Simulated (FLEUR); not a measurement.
**Energy of Cr along an even scaling of the cell**

System: Cr (P6₃/mmc, 2 atoms in the cell).
Method: Kohn-Sham DFT of a periodic cell, LDA, all-electron, spin-polarised (FLEUR MaX-R8.1 (later development tree)).

The 5 runs differ only in the geometry, by an even scaling of the cell at fixed fractional positions. The structure derives from an entry of the Crystallography Open Database.

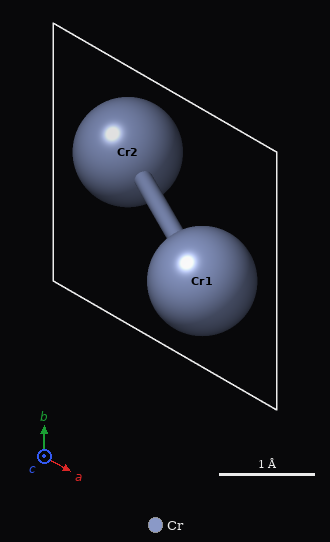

Figure 1. The structure of run 3 (ball-and-stick view of the cell of the calculation, along the c axis; atoms are numbered from 1 in the order of the input). An atom can appear more than once, as a periodic image.

## Input of run 3
```
<?xml version="1.0" encoding="UTF-8" standalone="no"?>
<fleurInput fleurInputVersion="0.39">
   <comment>
      Cr                                                                                                  
   </comment>
   <calculationSetup>
      <cutoffs Kmax="4.26" Gmax="13.2" GmaxXC="13.2" numbands="0"/>
      <scfLoop itmax="60" minDistance="0.00001" maxIterBroyd="15" imix="Anderson" alpha="0.05" precondParam="0.0" spinf="2.0" sdNocoIR="T"/>
      <coreElectrons ctail="T" frcor="F" kcrel="0" coretail_lmax="0"/>
      <xcFunctional name="vwn" relativisticCorrections="F"/>
      <magnetism jspins="2"/>
      <soc l_soc="F" theta="0.0" phi="0.0" spav="F"/>
      <expertModes spex="0" secvar="F"/>
      <geometryOptimization l_f="F" forcealpha="1.0" forcemix="BFGS" epsdisp="0.00001" epsforce="0.00001"/>
      <ldaU l_linMix="F" mixParam="0.05" spinf="1.0"/>
   </calculationSetup>
   <cell>
      <bzIntegration valenceElectrons="28.0" mode="hist" fermiSmearingEnergy="0.00183747">
         <kPointListSelection listName="default-1"/>
         <!-- k-points included here -->
         <xi:include xmlns:xi="http://www.w3.org/2001/XInclude" href="kpts.xml"> </xi:include>
      </bzIntegration>
      <!-- symmetry operations included here -->
      <xi:include xmlns:xi="http://www.w3.org/2001/XInclude" href="sym.xml"> </xi:include>
      <bulkLattice scale="1.0000000000">
         <bravaisMatrix>
            <row-1>    5.1287167021643993     0.0000000000000000     0.0000000000000000</row-1>
            <row-2>   -2.5643583510821997     4.4415989529427842     0.0000000000000000</row-2>
            <row-3>    0.0000000000000000     0.0000000000000000     8.3336922094859993</row-3>
         </bravaisMatrix>
      </bulkLattice>
   </cell>
   <atomSpecies>
      <species name="Chromium (3.000" element="Cr" atomicNumber="24">
         <mtSphere radius="2.3" gridPoints="783" logIncrement="0.015"/>
         <atomicCutoffs lmax="9" lnonsphr="9"/>
         <electronConfig flipSpins="F">
            <coreConfig>(1s1/2) (2s1/2) (2p1/2) (2p3/2)</coreConfig>
            <valenceConfig>(3s1/2) (3p1/2) (3p3/2) (4s1/2) (3d3/2) (3d5/2)</valenceConfig>
            <stateOccupation state="(4s1/2)" spinUp="0.5" spinDown="0.5"/>
            <stateOccupation state="(3d3/2)" spinUp="1.0" spinDown="1.0"/>
            <stateOccupation state="(3d5/2)" spinUp="3.0" spinDown="0.0"/>
         </electronConfig>
         <energyParameters s="4" p="4" d="3" f="4"/>
         <lo type="SCLO" l="0" n="3" eDeriv="0"/>
         <lo type="SCLO" l="1" n="3" eDeriv="0"/>
         <lo type="SCLO" l="1" n="3" eDeriv="1"/>
         <lo type="SCLO" l="2" n="3" eDeriv="2"/>
         <lo type="SCLO" l="3" n="4" eDeriv="2"/>
      </species>
   </atomSpecies>
   <atomGroups>
      <atomGroup species="Chromium (3.000">
         <relPos label="                   1">-1.000/3.000 1.000/3.000 -1.000/4.000</relPos>
         <relPos label="                   2">1.000/3.000 -1.000/3.000 1.000/4.000</relPos>
         <force calculate="T" relaxXYZ="TTT"/>
      </atomGroup>
   </atomGroups>
   <output dos="F" band="F" slice="F">
      <checks vchk="F" cdinf="F"/>
      <bandDOS minEnergy="-.5*Htr" maxEnergy="0.5*Htr" sigma="0.015" storeEVData="T"/>
      <vacuumDOS vacdos="F" integ="F" star="F" nstars="0" locx1="0.0" locy1="0.0" locx2="0.0" locy2="0.0" nstm="0" tworkf="0.0"/>
      <unfoldingBand unfoldBand="F" supercellX="1" supercellY="1" supercellZ="1"/>
      <plotting iplot="0" polar="F">
         <plot TwoD="T" vec1="  1.0  0.0  0.0" vec2="  0.0  1.0  0.0" vec3="  0.0  0.0  1.0" zero="  0.0  0.0  0.0" file="plot"/>
      </plotting>
      <chargeDensitySlicing numkpt="0" minEigenval="0.0" maxEigenval="0.0" nnne="0" pallst="F"/>
      <specialOutput eonly="F"/>
      <moessbauerParams electricFieldGradient="T" isomerShift="T" coreHyperfine="T" valenceHyperfine="T"/>
      <magneticCircularDichroism mcd="F" energyLo="-10.0" energyUp="0.0"/>
   </output>
  <!-- We include the file relax.xml here to enable relaxations (see documentation) -->
  <xi:include xmlns:xi="http://www.w3.org/2001/XInclude" href="relax.xml"> <xi:fallback/> </xi:include>
</fleurInput>
```

Command:
```bash
inpgen -f crystal.txt -profile fastHighL; fleur_MPI
```

Lattice vectors (Å) and fractional positions of run 3:
```
   2.714000    0.000000    0.000000
  -1.357000    2.350393    0.000000
   0.000000    0.000000    4.410000
Cr  0.666667  0.333333  0.750000
Cr  0.333333  0.666667  0.250000
```

Run 2 has the same physical settings and fractional positions; its lattice vectors (Å) are:
```
   2.677320    0.000000    0.000000
  -1.338660    2.318627    0.000000
   0.000000    0.000000    4.350398
```

## Results, with one run withheld

| run | volume per atom (Å³) | free energy per atom, from the lowest run given (meV) |
| --- | --- | --- |
| 1 | 13.222 | 0.00 |
| 2 | 13.503 | ? |
| 3 | 14.066 | 190.05 |
| 4 | 14.628 | 328.42 |
| 5 | 14.910 | 400.17 |

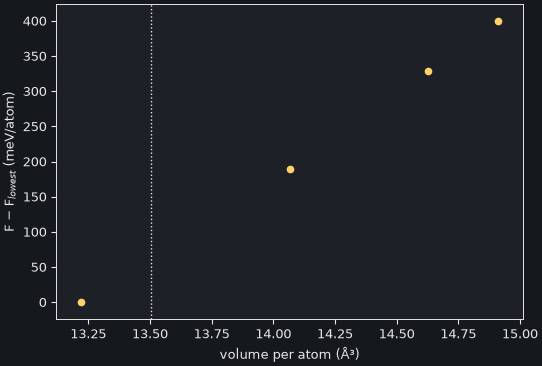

Figure 2. Free energy per atom of the runs given; the dotted line marks run 2.

Fit the runs given and predict run 2.

A quadratic polynomial in V^(−2/3) (the Birch–Murnaghan form), fitted to the 4 runs given, misses them by at most 0.10 meV per atom. With x = V^(−2/3) − 0.17068 Å⁻², it reads F = 217.91 − 30156 x + 4.2348e+05 x² (meV per atom). At run 2 it gives 60.50 meV per atom, and the run itself gives 60.01. The fit has no minimum inside this range.

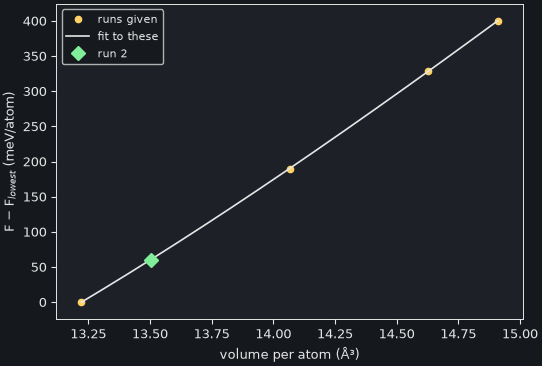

Figure 3. The fit and the withheld run.

## End of the output (run 2)
```
[...]

 Iteration:    36   Distance:       0.00762614 me/bohr^3

 Iteration:    37   Distance:       0.00535197 me/bohr^3

 Iteration:    38   Distance:       0.00276217 me/bohr^3

 Iteration:    39   Distance:       0.00136157 me/bohr^3

 Iteration:    40   Distance:       0.00125961 me/bohr^3

 Iteration:    41   Distance:       0.00032467 me/bohr^3

 Iteration:    42   Distance:       0.00037318 me/bohr^3

 Iteration:    43   Distance:       0.00007221 me/bohr^3

 Iteration:    44   Distance:       0.00007186 me/bohr^3

 Iteration:    45   Distance:       0.00006862 me/bohr^3

 Iteration:    46   Distance:       0.00006270 me/bohr^3

 Iteration:    47   Distance:       0.00005812 me/bohr^3

 Iteration:    48   Distance:       0.00004334 me/bohr^3

 Iteration:    49   Distance:       0.00004058 me/bohr^3

 Iteration:    50   Distance:       0.00000873 me/bohr^3

 ********************************************************************
 Run finished successfully
 Stop message:
   all done
 ********************************************************************
```

Time and hardware: 5 timed runs behind this (LDA equation of state; inputs of 2 atoms) took 2.2 to 3.3 min of wall time each (median 2.5 min), on one thread of Intel Xeon at 2.7 GHz. The hosts were shared with other jobs, which can slow a run.
